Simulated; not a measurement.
# A hop: V_S in MgIn₂S₄

An S vacancy in MgIn₂S₄ (Fd3̄m), in a supercell of 112 atoms with charge +2. A path for an S atom between two relaxed sites was found by the nudged elastic band method with three images, the highest of which climbs to the saddle (PBEsol). Points are images; the line only guides the eye.

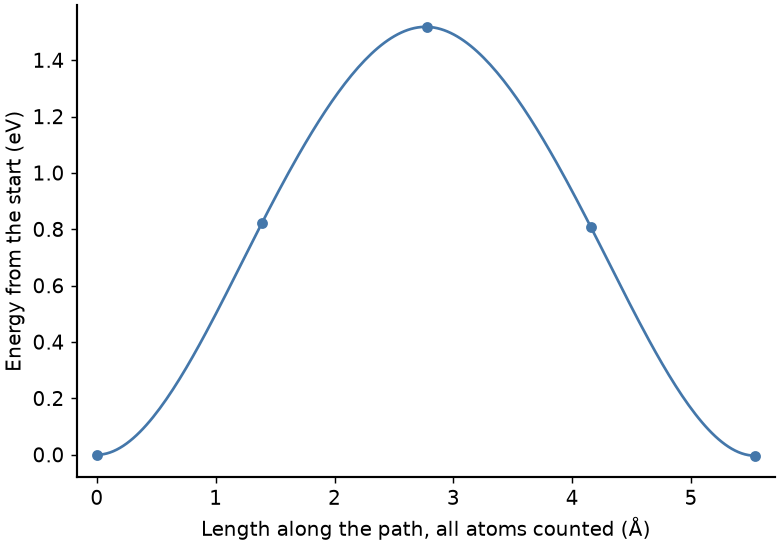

The barrier is 1.52 eV, the same both ways to within 0.01 eV. At the highest image the moving S atom is 2.40 Å from its nearest neighbour, an In atom, against 2.53 Å from a Mg atom at the start. With an assumed attempt frequency of 10¹³ per second, that means about 0.0049 hops per second at 500 K. Charged cells stand in a uniform background.

Values given without a source come from calculations.

The run (nudged elastic band, PBEsol, Mg16In32S63, 111 atoms, charge +2, k-mesh 1×1×1, cutoff 420 eV) took 33 s on 1 × NVIDIA GB200 (shared by up to 2 runs) with 32 threads of Arm Neoverse V2, shared host.
